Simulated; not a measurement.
# Monolayer VO₂: one map for each spin

A single sheet of VO₂, cut from the crystal (space group C2/m), with relaxed atoms (a = 2.943 Å and b = 2.943 Å in the plane at 62.8°). The run ends with a net moment of 1.0 μB a cell. Taken from a PBEsol+U calculation by the program (a plane-wave cutoff of 420 eV and 10 × 10 × 1 k-points). Zero is the highest filled state on the path.

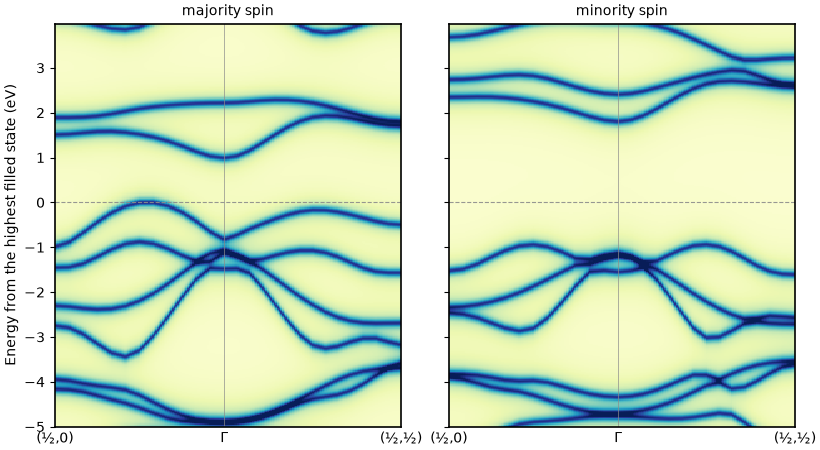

Both spins have a gap on this path: 0.99 eV for the majority, 2.74 eV for the minority. The state was reached from one start with parallel moments; other magnetic orders weren't compared here. For this picture levels are drawn 120 meV wide (full width at half height), and joined by number between the computed points, so a crossing can look like a narrow gap; dark means much weight. Labels in brackets are fractions of the surface cell's reciprocal vectors. Spin–orbit coupling is left out.

Run time: 12 s on 4 threads of AMD EPYC 9R14 (Zen 4), shared host (SCF, states at listed k-points, fields at the nuclei and DOS, PBEsol+U, spin-polarised, VO2, 3 atoms, k-mesh 10×10×1, cutoff 420 eV).
